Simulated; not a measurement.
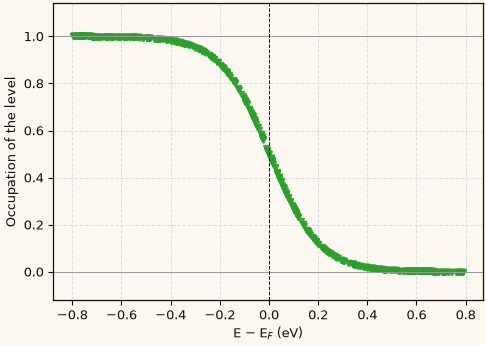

Occupations of the one-electron levels of the k mesh against their energy, from a run on YCo$_{2}$Ge$_{2}$, space group I4/mmm, 5 atoms in the cell, with the program.

> Name the smearing function and its width.

Fermi-Dirac smearing with a width of 0.1 eV. The occupations stay between 0 and 1 and have long exponential tails; the slope at the Fermi level is 1/(4 × width).

The run behind this (5 atoms in its input) took 65 min of wall time on one thread of Arm Neoverse V2. The host was shared, so the time is rough. The program was a development build.
